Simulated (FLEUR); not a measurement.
## Al2Pt: 5 runs along one coordinate

System: Al2Pt (Fm-3m, 3 atoms in the cell).
Method: Kohn-Sham DFT of a periodic cell, LDA, all-electron, no spin polarisation (FLEUR MaX-R8.1 (later development tree)).

The 5 runs differ only in the geometry, by an even scaling of the cell at fixed fractional positions. The structure derives from an entry of the Crystallography Open Database.

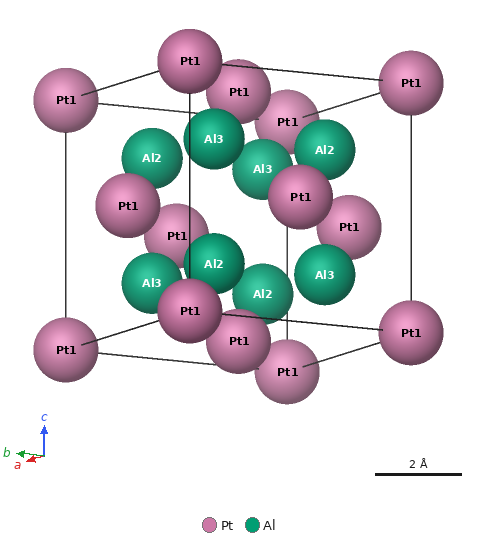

Figure 1. The structure of run 3 (spheres-only view of the cell 4 times as large as that of the calculation, set on its symmetry axes, seen at an oblique angle; atoms are numbered from 1 in the order of the input). An atom can appear more than once, as a periodic image.

## Input of run 3
```
<?xml version="1.0" encoding="UTF-8" standalone="no"?>
<fleurInput fleurInputVersion="0.39">
   <comment>
      Al2Pt                                                                                               
   </comment>
   <calculationSetup>
      <cutoffs Kmax="5.57" Gmax="17.3" GmaxXC="17.3" numbands="0"/>
      <scfLoop itmax="60" minDistance="0.00001" maxIterBroyd="15" imix="Anderson" alpha="0.05" precondParam="0.0" spinf="2.0" sdNocoIR="T"/>
      <coreElectrons ctail="T" frcor="F" kcrel="0" coretail_lmax="0"/>
      <xcFunctional name="vwn" relativisticCorrections="F"/>
      <magnetism jspins="1"/>
      <soc l_soc="F" theta="0.0" phi="0.0" spav="F"/>
      <expertModes spex="0" secvar="F"/>
      <geometryOptimization l_f="F" forcealpha="1.0" forcemix="BFGS" epsdisp="0.00001" epsforce="0.00001"/>
      <ldaU l_linMix="F" mixParam="0.05" spinf="1.0"/>
   </calculationSetup>
   <cell>
      <bzIntegration valenceElectrons="40.0" mode="hist" fermiSmearingEnergy="0.00183747">
         <kPointListSelection listName="default-1"/>
         <!-- k-points included here -->
         <xi:include xmlns:xi="http://www.w3.org/2001/XInclude" href="kpts.xml"> </xi:include>
      </bzIntegration>
      <!-- symmetry operations included here -->
      <xi:include xmlns:xi="http://www.w3.org/2001/XInclude" href="sym.xml"> </xi:include>
      <bulkLattice scale="1.0000000000">
         <bravaisMatrix>
            <row-1>    0.0000000000000000     5.5841406981930000     5.5841406981930000</row-1>
            <row-2>    5.5841406981930000     0.0000000000000000     5.5841406981930000</row-2>
            <row-3>    5.5841406981930000     5.5841406981930000     0.0000000000000000</row-3>
         </bravaisMatrix>
      </bulkLattice>
   </cell>
   <atomSpecies>
      <species name="Platinum (Pt)" element="Pt" atomicNumber="78">
         <mtSphere radius="2.42" gridPoints="879" logIncrement="0.015"/>
         <atomicCutoffs lmax="10" lnonsphr="10"/>
         <electronConfig flipSpins="F">
            <coreConfig>(1s1/2) (2s1/2) (2p1/2) (2p3/2) (3s1/2) (3p1/2) (3p3/2) (4s1/2) (3d3/2) (3d5/2) (4p1/2) (4p3/2) (4d3/2) (4d5/2) (4f5/2) (4f7/2)</coreConfig>
            <valenceConfig>(5s1/2) (5p1/2) (5p3/2) (6s1/2) (5d3/2) (5d5/2)</valenceConfig>
            <stateOccupation state="(6s1/2)" spinUp="0.500000" spinDown="0.500000"/>
            <stateOccupation state="(5d3/2)" spinUp="1.800000" spinDown="1.800000"/>
            <stateOccupation state="(5d5/2)" spinUp="2.700000" spinDown="2.700000"/>
         </electronConfig>
         <energyParameters s="6" p="6" d="5" f="5"/>
         <lo type="SCLO" l="0" n="5" eDeriv="0"/>
         <lo type="SCLO" l="1" n="5" eDeriv="0"/>
         <lo type="SCLO" l="1" n="5" eDeriv="1"/>
         <lo type="SCLO" l="2" n="5" eDeriv="2"/>
         <lo type="SCLO" l="3" n="5" eDeriv="2"/>
      </species>
      <species name="Aluminum (Al)" element="Al" atomicNumber="13">
         <mtSphere radius="1.76" gridPoints="603" logIncrement="0.019"/>
         <atomicCutoffs lmax="8" lnonsphr="8"/>
         <electronConfig flipSpins="F">
            <coreConfig>(1s1/2)</coreConfig>
            <valenceConfig>(2s1/2) (2p1/2) (2p3/2) (3s1/2) (3p1/2) (3p3/2)</valenceConfig>
            <stateOccupation state="(3p1/2)" spinUp="0.166667" spinDown="0.166667"/>
            <stateOccupation state="(3p3/2)" spinUp="0.333333" spinDown="0.333333"/>
         </electronConfig>
         <energyParameters s="3" p="3" d="3" f="4"/>
         <lo type="SCLO" l="0" n="2" eDeriv="0"/>
         <lo type="SCLO" l="1" n="2" eDeriv="0"/>
         <lo type="SCLO" l="2" n="3" eDeriv="2"/>
         <lo type="SCLO" l="3" n="4" eDeriv="2"/>
      </species>
   </atomSpecies>
   <atomGroups>
      <atomGroup species="Platinum (Pt)">
         <relPos label="                   1">.0000000000 .0000000000 .0000000000</relPos>
         <force calculate="T" relaxXYZ="TTT"/>
      </atomGroup>
      <atomGroup species="Aluminum (Al)">
         <relPos label="                   2">-1.000/4.000 -1.000/4.000 -1.000/4.000</relPos>
         <relPos label="                   3">1.000/4.000 1.000/4.000 1.000/4.000</relPos>
         <force calculate="T" relaxXYZ="TTT"/>
      </atomGroup>
   </atomGroups>
   <output dos="F" band="F" slice="F">
      <checks vchk="F" cdinf="F"/>
      <bandDOS minEnergy="-.5*Htr" maxEnergy="0.5*Htr" sigma="0.015" storeEVData="T"/>
      <vacuumDOS vacdos="F" integ="F" star="F" nstars="0" locx1="0.0" locy1="0.0" locx2="0.0" locy2="0.0" nstm="0" tworkf="0.0"/>
      <unfoldingBand unfoldBand="F" supercellX="1" supercellY="1" supercellZ="1"/>
      <plotting iplot="0" polar="F">
         <plot TwoD="T" vec1="  1.0  0.0  0.0" vec2="  0.0  1.0  0.0" vec3="  0.0  0.0  1.0" zero="  0.0  0.0  0.0" file="plot"/>
      </plotting>
      <chargeDensitySlicing numkpt="0" minEigenval="0.0" maxEigenval="0.0" nnne="0" pallst="F"/>
      <specialOutput eonly="F"/>
      <moessbauerParams electricFieldGradient="T" isomerShift="T" coreHyperfine="T" valenceHyperfine="T"/>
      <magneticCircularDichroism mcd="F" energyLo="-10.0" energyUp="0.0"/>
   </output>
  <!-- We include the file relax.xml here to enable relaxations (see documentation) -->
  <xi:include xmlns:xi="http://www.w3.org/2001/XInclude" href="relax.xml"> <xi:fallback/> </xi:include>
</fleurInput>
```

Command:
```bash
inpgen -f crystal.txt -profile fastHighL; fleur_MPI
```

Run 4 has the same physical settings and fractional positions; its lattice vectors (Å) are:
```
   0.000000    2.993886    2.993886
   2.993886    0.000000    2.993886
   2.993886    2.993886    0.000000
```

## Results, with one run withheld

```tsv
run	volume per atom (Å³)	free energy per atom, from the lowest run given (meV)
1	16.170	7.29
2	16.514	0.00
3	17.202	5.24
4	17.890	?
5	18.234	52.77
```

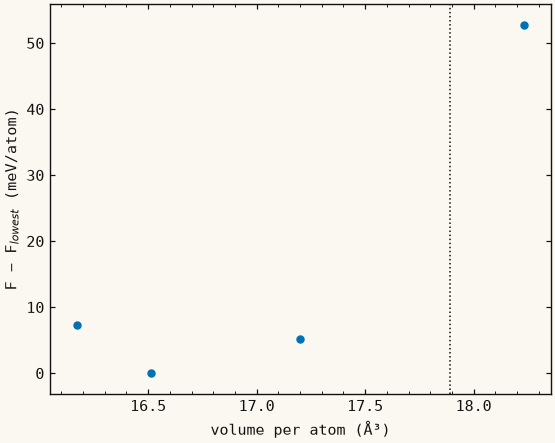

Figure 2. Free energy per atom of the runs given; the dotted line marks run 4.

Estimate the energy of run 4 from the others.

A quadratic polynomial in V^(−2/3) (the Birch–Murnaghan form), fitted to the 4 runs given, misses them by at most 0.07 meV per atom. With x = V^(−2/3) − 0.15125 Å⁻², it reads F = 1.2167 − 2512.7 x + 7.1844e+05 x² (meV per atom). At run 4 it gives 32.30 meV per atom, and the run itself gives 32.40. The fit has its minimum at 16.710 Å³ per atom, where V d²F/dV² gives 143 GPa: the bulk modulus at this level, since symmetry fixes the shape and the positions.

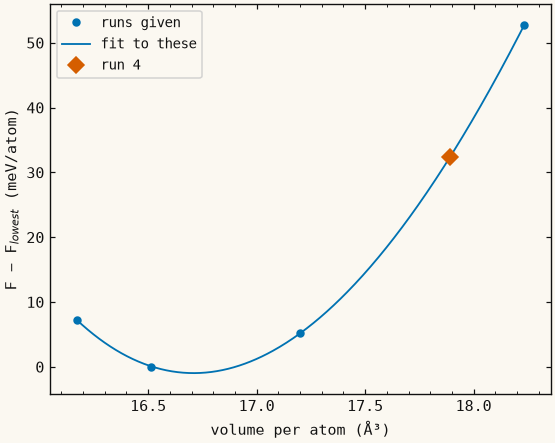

Figure 3. The fit and the withheld run.

## Output (run 4)
```
Welcome to FLEUR        (www.flapw.de)
      MaX-Release 8.1          (www.max-centre.eu)

 ========== k-point set info ==========
 Selected k-point list: default-1
 k-point list type: mesh
 8 x 8 x 8
 Number of k points: 29

 ------------Calculation Setup---------------------------
 Number of MPI-tasks      :            1
 Number of PE/node        :            1
 Number of OMP-threads    :            1
 Most efficient MPI parallelization for:
           1          29
 Additional eigenvalue parallelization possible
 Number of basis functions:         1172
 Approximate size of matrices (H+S) per k-point:         0.020 GB
 --------------------------------------------------------

 Iteration:     1   Distance:      12.69581181 me/bohr^3

 Iteration:     2   Distance:      10.91784893 me/bohr^3

 Iteration:     3   Distance:       5.09133816 me/bohr^3

 Iteration:     4   Distance:       2.16625201 me/bohr^3

 Iteration:     5   Distance:       1.05901989 me/bohr^3

 Iteration:     6   Distance:       0.23353944 me/bohr^3

 Iteration:     7   Distance:       0.31282134 me/bohr^3

 Iteration:     8   Distance:       0.02938186 me/bohr^3

 Iteration:     9   Distance:       0.03243113 me/bohr^3

 Iteration:    10   Distance:       0.01657488 me/bohr^3

 Iteration:    11   Distance:       0.00262406 me/bohr^3

 Iteration:    12   Distance:       0.00246838 me/bohr^3

 Iteration:    13   Distance:       0.00010851 me/bohr^3

 Iteration:    14   Distance:       0.00000449 me/bohr^3

 ********************************************************************
 Run finished successfully
 Stop message:
   all done
 ********************************************************************
```

Notes: Spin–orbit coupling is left out, which matters for Pt.

Cost: 5 timed runs behind this (LDA equation of state; inputs of 3 atoms) needed 2 to 2.7 min of wall time each (median 2.3 min), on one thread of Intel Xeon 6975P-C (Granite Rapids). The hosts were shared with other jobs, which can slow a run.
